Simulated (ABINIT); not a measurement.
# K2PdC2 (P-3m1): a self-consistent loop beyond G0W0, cycle by cycle, part 3 of 3

Wanted: G0W0 and self-consistent gaps of K2PdC2 (P-3m1), with the cost of the cycles.

ABINIT 10.8.3; PBEsol and many-body steps on it, plane waves. Known limits of the many-body steps: not at the basis limit; no spin polarisation; d states lean on the start; no spin-orbit coupling; coarse k mesh.

So far. Step 10 (evGW, cycle 1): Against G0W0 in ABINIT (3×3×2 mesh, 101 bands, screening to 106.1 eV, Godby-Needs plasmon pole), the gap moves by +0.321 eV. Step 13 (evGW, cycle 2): Against the cycle before, the gap moves by +0.033 eV.

In doubt: a PseudoDojo file used here is known to give poor structures and forces, which bears on pressures, cells, forces and phonons.

## 15. Screening, 3×3×2 mesh, 101 bands, screening to 106.1 eV

This step: RPA screening on PBEsol from quasiparticle energies, plane waves, norm-conserving pseudopotentials.

Contents of run.abi:

```
acell 3*1.0 Angstrom
rprim 
  5.118184061448 -0.000000000011 0.000000000000
  -2.559092030714 4.432477418464 0.000000000000
  0.000000000000 0.000000000000 5.258137180000
ntypat 3
znucl 19 46 6
natom 5
typat 1 1 2 3 3
xred 
  0.666666666667 0.333333333333 0.720198210000
  0.333333333333 0.666666666667 0.279801790000
  0.000000000000 0.000000000000 0.000000000000
  0.000000000000 0.000000000000 0.620196780000
  0.000000000000 0.000000000000 0.379803220000
pp_dirpath "pseudos"
pseudos "K.upf, Pd.upf, C.upf"
ecut 37
ngkpt 3 3 2
nshiftk 1
shiftk 0 0 0
kptopt 1
chksymbreak 0
istwfk *1
occopt 1
irdwfk 1
optdriver 3
nband 101
ecuteps 3.9
inclvkb 2
awtr 1
symchi 1
irdqps 1
gwcalctyp 10
nqptdm 5
qptdm 
  0.3333333333 0.0000000000 0.0000000000
  0.3333333333 0.3333333333 0.0000000000
  0.0000000000 0.0000000000 0.5000000000
  0.3333333333 0.0000000000 0.5000000000
  0.3333333333 0.3333333333 0.5000000000
indata_prefix "in"
outdata_prefix "out"
tmpdata_prefix "tmp"
```

Contents of mrgscr.stdin:

```
2
merged
q0_SCR
out_SCR
1
```

Run with:

```bash
> OMP_NUM_THREADS=1 mpirun -n 4 abinit run.abi > log; mrgscr < mrgscr.stdin
```

Numbers of over 12 decimals in the logs are rounded to 6 here.

Output:

```text
.Version 10.8.3 of ABINIT. v10.8.2 released Aug 2026.

 Symmetries : space group P-3 m 1 (#164); Bravais hP (primitive hexag.)
[... echo of the input left out ...]
== DATASET  1 ==================================================================
-   mpi_nproc: 4, omp_nthreads: 1 (-1 if OMP is not activated)

--- !DatasetInfo
iteration_state: {dtset: 1, }
dimensions: {natom: 5, nkpt: 6, mband: 101, nsppol: 1, nspinor: 1, nspden: 1, mpw: 8704, }
cutoff_energies: {ecut:  37.0, pawecutdg:  -1.0, }
[...]
q-point number  1        q = ( 0.333333, 0.000000, 0.000000) [r.l.u.]
--------------------------------------------------------------------------------
[... chi0 elements left out ...]
  Average fulfillment of the sum rule on Im[epsilon] for q-point    2 :     57.62  [%]

--------------------------------------------------------------------------------
  q-point number  2        q = ( 0.333333, 0.333333, 0.000000) [r.l.u.]
--------------------------------------------------------------------------------
[... chi0 elements left out ...]
  Average fulfillment of the sum rule on Im[epsilon] for q-point    3 :     54.62  [%]

 [... 3 further q-points ...]
```

It took 28 s on 4 MPI ranks of Arm Neoverse V1, shared host; peak memory 0.99 GiB; 1.9 min of CPU time.

Numbers from this step:

| Quantity | Value |
| --- | --- |
| plasma frequency | 22.55 eV |
| plane waves in the screening matrix | 315 |

This screening reads the quasiparticle levels of the cycle before.

## 16. evGW, cycle 3

This step: evGW on PBEsol, plane waves, norm-conserving pseudopotentials.

run.abi: that of step 15 with these lines changed.

```diff
@@ -26,12 +26,10 @@
 irdwfk 1
-optdriver 3
+optdriver 4
 nband 101
-ecuteps 3.9
-inclvkb 2
-awtr 1
-symchi 1
-irdqps 1
 gwcalctyp 10
-nqptdm 5
-qptdm 
+ecutsigx 37
+symsigma 1
+nkptgw 6
+kptgw 
+  0.0000000000 0.0000000000 0.0000000000
   0.3333333333 0.0000000000 0.0000000000
@@ -41,2 +39,13 @@
   0.3333333333 0.3333333333 0.5000000000
+bdgw 
+  14 26
+  14 26
+  14 26
+  14 26
+  14 26
+  14 26
+ecuteps 3.9
+irdscr 1
+ppmodel 1
+irdqps 1
 indata_prefix "in"
```

Run with:

```bash
> OMP_NUM_THREADS=1 mpirun -n 4 abinit run.abi > log
```

Output:

```text
.Version 10.8.3 of ABINIT. v10.8.2 released Aug 2026.

 Symmetries : space group P-3 m 1 (#164); Bravais hP (primitive hexag.)
[... echo of the input left out ...]
== DATASET  1 ==================================================================
-   mpi_nproc: 4, omp_nthreads: 1 (-1 if OMP is not activated)

--- !DatasetInfo
iteration_state: {dtset: 1, }
dimensions: {natom: 5, nkpt: 6, mband: 101, nsppol: 1, nspinor: 1, nspden: 1, mpw: 8704, }
cutoff_energies: {ecut:  37.0, pawecutdg:  -1.0, }
[...]
.  kptgw no:  4; Maximum DeltaE = (  -0.001   0.001) for band index:  1
.  kptgw no:  5; Maximum DeltaE = (  -0.012  -0.008) for band index:  1
.  kptgw no:  6; Maximum DeltaE = (  -0.015  -0.011) for band index:  1

== END DATASET(S) ==============================================================
================================================================================

 -outvars: echo values of variables after computation  --------
           etotal      0.0000000000E+00
            nband         101
             nkpt           6
          spgroup         164
 [... the other variables as echoed above ...]

 Calculation completed.
```

Elapsed: 1.7 min, on 4 MPI ranks; peak memory 1.7 GiB; 6.8 min of CPU time.

Numbers from this step:

| Quantity | Value |
| --- | --- |
| quasiparticle gap on the mesh | 2.791 eV |
| gap of the density functional on the mesh | 1.694 eV |
| k of the valence top | 0, 0, 0.5 |
| k of the conduction bottom | 0.3333, 0, 0.5 |
| least direct quasiparticle gap on the computed points | 2.819 eV |

Against the cycle before, the gap moves by +0.003 eV.

## 17. The runs together

Times are wall times on 4 MPI ranks of Arm Neoverse V1, shared host, good to a factor of about two. A run's time includes the screening step that it read.

```
           run   mesh  bands  screening cutoff (eV)  DFT gap (eV)  gap on the mesh (eV)  direct (eV)  ε∞ used     time
          G0W0  3×3×2    101                  106.1         1.694                 2.434        2.461    10.52     61 s
evGW0, cycle 1  3×3×2    101                  106.1         1.694                 2.615        2.644    10.52  2.4 min
evGW0, cycle 2  3×3×2    101                  106.1         1.694                 2.525        2.553    10.52  2.4 min
evGW0, cycle 3  3×3×2    101                  106.1         1.694                 2.533        2.561    10.52  2.4 min
 evGW, cycle 1  3×3×2    101                  106.1         1.694                 2.755        2.783     8.02  2.5 min
 evGW, cycle 2  3×3×2    101                  106.1         1.694                 2.788        2.815     7.63  2.5 min
 evGW, cycle 3  3×3×2    101                  106.1         1.694                 2.791        2.819     7.57  2.5 min
```

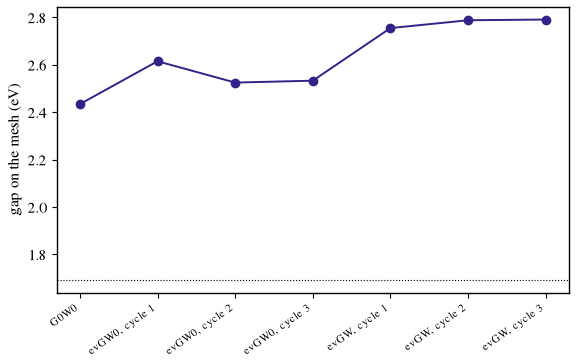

The gap through the cycles; the dotted line is the starting gap.

## 18. Outcome

```json
{
  "G0W0": "2.434 eV",
  "evGW0, cycle 1": "2.615 eV",
  "evGW0, cycle 2": "2.525 eV",
  "evGW0, cycle 3": "2.533 eV",
  "evGW, cycle 1": "2.755 eV",
  "evGW, cycle 2": "2.788 eV",
  "evGW, cycle 3": "2.791 eV",
  "known limits": "not at the basis limit; no spin polarisation; d states lean on the start; no spin-orbit coupling; coarse k mesh"
}
```

Only the bands that the input lists are updated; the others, empty or deep, keep the functional's energies or take a rigid shift. The evGW loop starts from the last levels of evGW0, so its cycles and time come on top of those. evGW0 ends at 2.53 eV, +0.10 eV from G0W0, after 3 cycles that took 5.1 min beside the first screening; the last moved the gap by 0.008 eV. evGW ends at 2.79 eV, +0.36 eV from G0W0, after 3 cycles that took 7.5 min beside the first screening; the last moved the gap by 0.003 eV. The first cycle of evGW0 takes the full correction, without the factor Z, so it overshoots the one-shot value. Bands and cutoff are finite, so the gap is not at the basis limit. The miss can reach some tenths of an eV and take either sign; the mesh is an error of its own. A denser mesh or path gives a starting gap of 1.36 eV: the GW mesh misses a band edge, so its gaps are not the fundamental one. The 3×3×2 mesh is coarse for this cell, which bears on the long-range parts of exchange and screening. In the updated screening the q = 0 part is built from Kohn-Sham bands under a rigid shift, the other q from the quasiparticle levels. The runs have no spin polarisation. For a closed low-spin shell that is the natural state; where a d or f shell is open it is a constraint, and the gap is then not the crystal's own. With d states at the gap, one-shot GW leans hard on its start. The many-body steps are scalar-relativistic: spin-orbit coupling is not in them.

[Paths, hosts, dates, memory and timing lines, banners, echoed tables and standing remarks are left out of the program output.]

[Logs are printed without paths, hosts, clocks, repeated set-up lines and the standing remarks that a program may print on its own settings, such as how far it seeks lower states.]

[Runs of the session that timed out or met a known fault of the program may be left out.]

[Hosts, paths, dates, database ids (printed as entryN), source tags and the programs' standing remarks are cut or masked in the printed files.]

[G0W0 gaps are taken among the corrected bands and points alone; a level outside them can change the order at an edge.]

[Where the unnamed code stands beside ABINIT at settings called matched, ABINIT's density can come from a denser mesh and the files from another edition; pairs whose starting gaps differed by over 0.03 eV were left out, so agreement reads better than it is.]
